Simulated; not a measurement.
# Mo_C in C (Fd-3m), charge 0, part 2 of 2

Wanted: the geometry of Mo_C at charge 0 in C (Fd-3m), and the states that it brings. We take a cell of 128 host atoms with 1 C taken out and 1 Mo put in.

Plane-wave PAW DFT, PBEsol; relaxation and single points of a defect supercell.

So far: The structure; Relaxation, PBEsol.

### Step 3. Single point on the relaxed structure

Level of this step: plane-wave PAW DFT, PBEsol; single point of a neutral defect supercell on the structure relaxed with PBEsol; PAW set soft_1.

Defect states can disperse in a cell of this size, so the energy is taken again at a 2×2×2 shifted mesh, on the relaxed structure. This run also reports how far each state near the gap is spread.

The sampling is now a 2×2×2 shifted mesh.

Input file q0.point/input.yaml:

```yaml
crystal:
  checkpoint: "../q0.relax_smeared.run"
  host: checkpoint
basis:
  ecutwfc: 420
  xc_grid: 2
hamiltonian:
  xc: pbesol
  pseudopotentials: { kind: paw, paw: { folder: soft_1 }, xc_functional: pbe }
kpoints:
  mp_grid: { grid: [2, 2, 2], shift: [0.5, 0.5, 0.5] }
scf:
  occupations: { method: fermi_dirac, width: 0.01 }
  max_iter: 100
output:
  forces: true
  eigenvalues: true
  charged_corrections:
    epsilon: 5.87
    static_epsilon: 5.87
    defect_position: [0.5, 0.5, 0.5]
  eigenstates: { localisation: true }
  populations: true
  band_densities: [{ bands: [v1, v1] }, { bands: [c1, c1] }]
  write_density: true
  write_potential: true
  volumetric_format: npy
checkpoint:
  read: "../q0.relax_smeared.run"
  write: "../q0.point.run"
  compress: false
  write_wavefunctions: false
  write_every: 100000
```

On the command line:

```sh
> dft run input.yaml --threads 4 --pin off --max-ram 7536MiB --backend cpu --events-out ev --progress --plain --runs-dir out
```

Numbers of over 12 decimals in the logs are rounded to 6 here.

The log of the run:

```text
[...]
crystal.checkpoint: the structure is that of <dir>, a `relax` run, at its step 6: its result, under pbesol at a charge of 0 e; 128 atoms read, 0 with a starting moment; crystal.structure_sha256 for this input is
[...]
Crystal: 128 atoms, lattice volume = 718.100 Å³
Basis set: ecut = 420 eV, 14163 PW (Γ), exchange–correlation on 144×144×144 points (8 copies of the dense FFT grid, shifted against one another)
Bands: 389, of which v1, the nominal top of the filled ones, is band 261 counted from 1 (260 counted from 0)
Symmetry: 1 space group operations
[...]
k-points: 4 of 8 (time reversal used)
[...]
SCF iter   9: F=-36211.210242 eV  HF=-36211.210242 eV  |F-HF|=2.11e-9  |Δ(HF+E_count)|=   7.97e-9  Δρ=7.44e-7  dr2=3.49e-9  ethr=1.92e-11  ⟨swp⟩=13.8  Hψ=9171  notcnv=0
SCF 1 converged in 9 iterations: F = -36211.210242 eV  dr2 = 3.49e-9
[...]
SCF converged after 9 iterations
Free energy (F): -36211.210242 eV
[...]
Internal energy: -36211.200595 eV  (E = F + TS)
E sigma→0 (E₀):  -36211.205419 eV
Entropy (-TS):   -0.009646 eV (-0.075 meV/atom)
Fermi energy:    15.684923 eV
[...]
--- Forces (eV/Å), atoms counted from 1 ---
  atom   1  C      0.03357936     0.03593848     0.03089458
  atom   2  C     -0.03403585    -0.03676612    -0.03373104
  [... 50 atoms left out ...]
  atom  53  C      0.13960145     0.00533071     0.00593730
  atom  54  C     -0.41428792    -0.02409116    -0.02815975
  [... 6 atoms left out ...]
  atom  61  C      0.16411980    -0.06516033    -0.04265294
  [... 15 atoms left out ...]
  atom  77  C      0.00841000     0.13953267     0.00642534
  atom  78  C     -0.03150064    -0.41293866    -0.03328509
  [... 4 atoms left out ...]
  atom  83  C      0.00815920     0.00567098     0.13501245
  atom  84  C     -0.02684411    -0.01496124    -0.41160389
  atom  85  Mo     0.36555809     0.35416696     0.37140870
  atom  86  C     -0.10619730    -0.10700494    -0.10294165
  [... 4 atoms left out ...]
  atom  91  C     -0.04363777    -0.06786383     0.16784050
  [... 37 atoms left out ...]
  max |Σ_I F_I| component: 1.39e-5 eV/Å
--- Band table (eV) ---
[...]
[... further k-points left out ...]
--- Löwdin populations: 128 sites ---
  site symbol       q [e]
     0      C      3.9873
     1      C      3.9875
  [... 50 atoms left out ...]
    52      C      3.9955
    53      C      4.1191
  [... 6 atoms left out ...]
    60      C      3.9942
  [... 15 atoms left out ...]
    76      C      3.9955
    77      C      4.1188
  [... 4 atoms left out ...]
    82      C      3.9955
    83      C      4.1191
    84     Mo     13.3457
    85      C      4.1306
  [... 4 atoms left out ...]
    90      C      3.9942
  [... 37 atoms left out ...]
  spilling = 0.003280 (of n_electrons = 522.000000)
--- Band densities, each state counted as filled ---
  window                                       electrons  max residual (eV)  cut levels
  bands: [v1, v1]                               2.000000             2.0e-9           1
  bands: [c1, c1]                               2.000000             1.1e-4           1
```

Elapsed: 2 min, on 4 threads of Arm Neoverse V2, shared host; peak memory 4.9 GiB.

In the SCF lines HF is the Harris–Foulkes energy and dr2 the Hartree energy of the density residual, in eV; the loop may stop once dr2 is under the threshold and the program's other checks hold. Hψ counts applications of the Hamiltonian.

Under PBEsol at a 2×2×2 shifted mesh the largest force component on this structure is 0.41 eV/Å, so it isn't at rest in these settings.

From eigenstates.tsv, first k-point; energies on the run's zero. The participation number counts the atoms that a state is spread over, of 128; bands count from 0.

| spin | band | energy (eV) | occupation | participation | largest share on | share |
| --- | --- | --- | --- | --- | --- | --- |
| both | 256 | 13.026 | 2.00 | 72.5 | C84 | 0.05 |
| both | 257 | 13.436 | 2.00 | 17.7 | C86 | 0.18 |
| both | 258 | 13.631 | 2.00 | 106.0 | Mo85 | 0.04 |
| both | 259 | 13.631 | 2.00 | 105.9 | Mo85 | 0.04 |
| both | 260 | 15.619 | 2.00 | 2.9 | Mo85 | 0.58 |
| both | 261 | 15.619 | 2.00 | 2.9 | Mo85 | 0.58 |
| both | 262 | 18.234 | 0.00 | 65.0 | Mo85 | 0.07 |
| both | 263 | 18.235 | 0.00 | 65.3 | Mo85 | 0.07 |
| both | 264 | 18.258 | 0.00 | 42.2 | Mo85 | 0.10 |
| both | 265 | 18.415 | 0.00 | 115.9 | C109 | 0.02 |
| both | 266 | 18.416 | 0.00 | 115.9 | C115 | 0.02 |

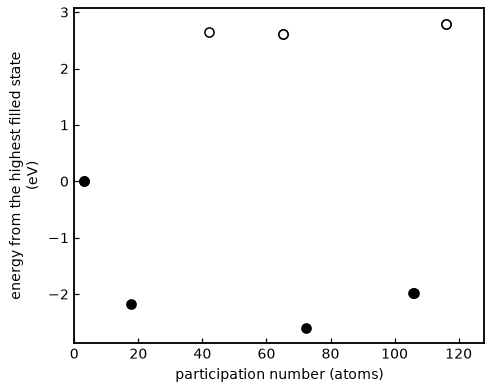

States next to the filling edge at the first k-point: energy against spread. Filled marks are occupied, open marks empty.

Valence electrons by atom (Löwdin), nearest atoms first, with the excess over far atoms of the same element, which can also hold differences between inequivalent host sites (the log counts sites from 0):

| atom | distance from the centre (Å) | electrons | excess |
| --- | --- | --- | --- |
| Mo85 | 0.03 | 13.346 | - |
| C86 | 1.84 | 4.131 | 0.143 |
| C54 | 1.85 | 4.119 | 0.132 |
| C84 | 1.86 | 4.119 | 0.132 |
| C78 | 1.86 | 4.119 | 0.131 |
| C53 | 2.57 | 3.995 | 0.008 |
| C83 | 2.57 | 3.995 | 0.008 |
| C61 | 2.57 | 3.994 | 0.007 |

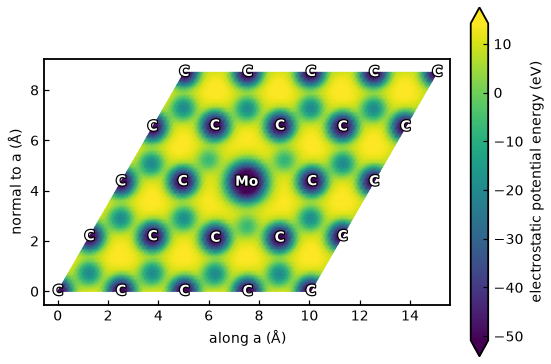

Electrostatic potential energy in the ac plane at fractional y = 0.500, through the centre, with atoms of C and Mo within 0.45 Å of it. With pseudopotentials it is smooth inside the atoms' cores, unlike the true potential.

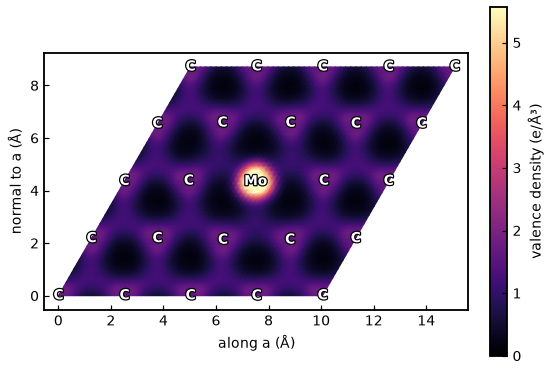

Valence density in the ac plane at fractional y = 0.500, through the centre, with atoms of C and Mo within 0.45 Å of it. It is the smooth field of the valence electrons, not physical close to the nuclei.

### Step 4. What came out

```json
{
 "charge": "0",
 "total moment": "none, the run has no spin polarisation",
 "energy over the lowest state of this charge, uncorrected": "0.53 eV",
 "energy gained in the first finished relaxation of this state as set up": "23.84 eV, from the randomly displaced start",
 "largest displacement from the ideal sites": "0.32 Å",
 "neighbours of Mo85": "C 1.85, C 1.85, C 1.85, C 1.86, C 2.54, C 2.55, C 2.55, C 2.57, C 2.57, C 2.57, C 2.57, C 2.57, C 2.57, C 2.59 Å",
 "move of Mo85 off its site": "0.03 Å",
 "states at the filling edge": "filled in part"
}
```

**Reading.** At charge 0 the cell relaxes by 23.84 eV from its start (a figure that depends in part on that start) in its first finished relaxation; after the last one (PBEsol) atoms stand up to 0.32 Å from the ideal sites. place-levels (PBEsol) holds charge 0 at 2 μB (lowest) and 0 μB (0.53 eV over the lowest), and puts (+1/0) at 0.33 eV and (0/−1) at 3.16 eV above the valence top, with a gap of 4.02 eV. Another run of this charge, with another spin or start, lies 0.53 eV lower under PBEsol at a 2×2×2 shifted mesh, so this is not the ground state. The energy fell by 23.839 eV from the randomly displaced start; against the sites as typed, C78 ends farthest off, by 0.32 Å, once the mean shift is taken out. Under PBEsol at a 2×2×2 shifted mesh, some levels at the filling edge are filled in part, under a smearing of 0.01 eV. Fixed occupations did not converge here, and a width of 0.01 eV did. Limits: PBEsol makes the gap too small and tends to spread out bound carriers; force components of up to 0.41 eV/Å remain in a run at the final settings.

[Logs are printed without paths, hosts, clocks, repeated set-up lines and the standing remarks that a program may print on its own settings, such as how far it seeks lower states.]

[Hosts, paths, dates, database ids (printed as entryN), source tags and the programs' standing remarks are cut or masked in the printed files.]

[A defect's name tells the site on which it was built; relaxed atoms can leave that site.]

[For some hosts the program warned that the k-mesh of the response run may be too coarse for force constants and the static dielectric constant; such warnings are not shown here.]
